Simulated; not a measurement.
# Magnetic order in a calculation of Ta₂NiO₆

Ta₂NiO₆ (space group P4₂/mnm, No. 136). Collinear spins, PBEsol+U. Red arrows stand for moments up, blue ones for moments down; the arrows' direction in space is only a way to draw them. Other atoms are drawn small. Thin lines mark a cell that repeats in the calculation.

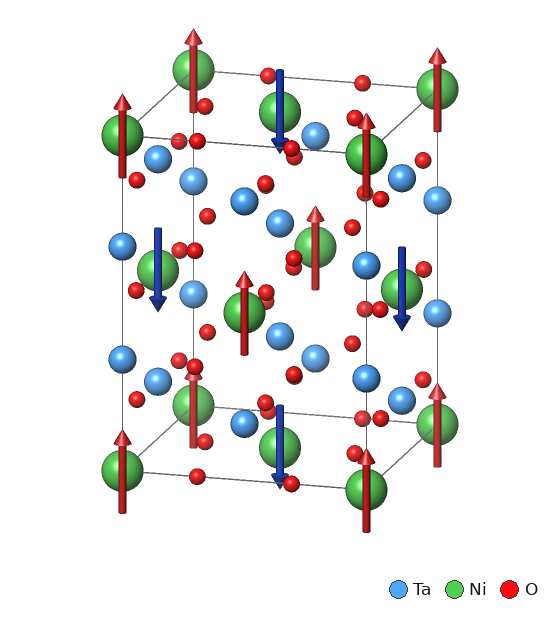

The Ni atoms carry 1.70 μB each, as the program attributes them to the atoms. Counted once each, as many moments point up as down, so the order is antiferromagnetic; the picture shows some atoms more than once. Seen from any one Ni atom, all four Ni at 4.72 Å are antiparallel; of the 8 Ni at 5.66 Å, 4 are parallel and 4 antiparallel; all four Ni at 6.68 Å are parallel. Whether this order is the lowest in energy takes runs of other orders to tell.

Run time: 3.3 s on 1 × NVIDIA GB200 with 32 threads of Arm Neoverse V2, shared host (SCF, PBEsol+U, spin-polarised, Ta2NiO6, 36 atoms, k-mesh 3×6×4, cutoff 420 eV).
